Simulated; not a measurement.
# Atoms in RuSb₂

RuSb₂ (space group Pnnm, No. 58), a = 6.023 Å, b = 6.749 Å and c = 3.226 Å. The picture shows the structure after relaxing cell and atoms with PBE.

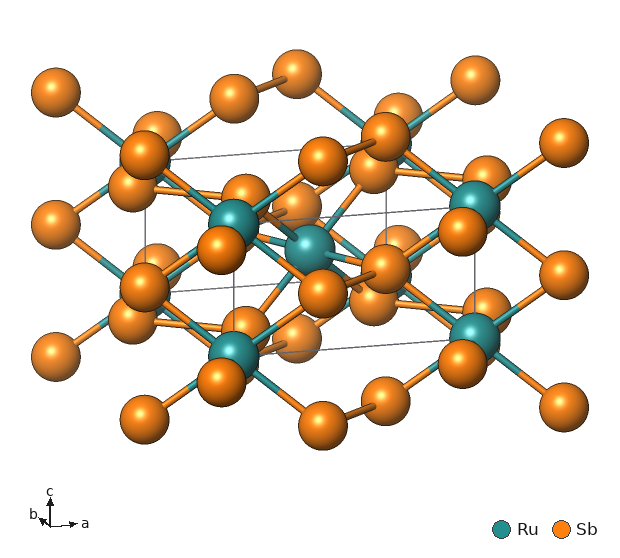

The frame is the conventional cell. Atoms beyond the cell are drawn where they complete the neighbours of those inside.

Around each Ru lie six Sb, at the corners of a distorted octahedron, 2.65–2.68 Å away. The RuSb₆ octahedra share edges and corners with one another. Each Sb is bound to three Ru and one Sb. The bonds link all atoms into one three-dimensional net.

With 2 formula units in a cell of 131.2 Å³ the density is 8.73 g/cm³.

The run (cell relaxation, PBE, Sb2Ru, 6 atoms, k-mesh 6×6×10, cutoff 420 eV) took 32 s on 8 threads of Arm Neoverse V2, shared host.
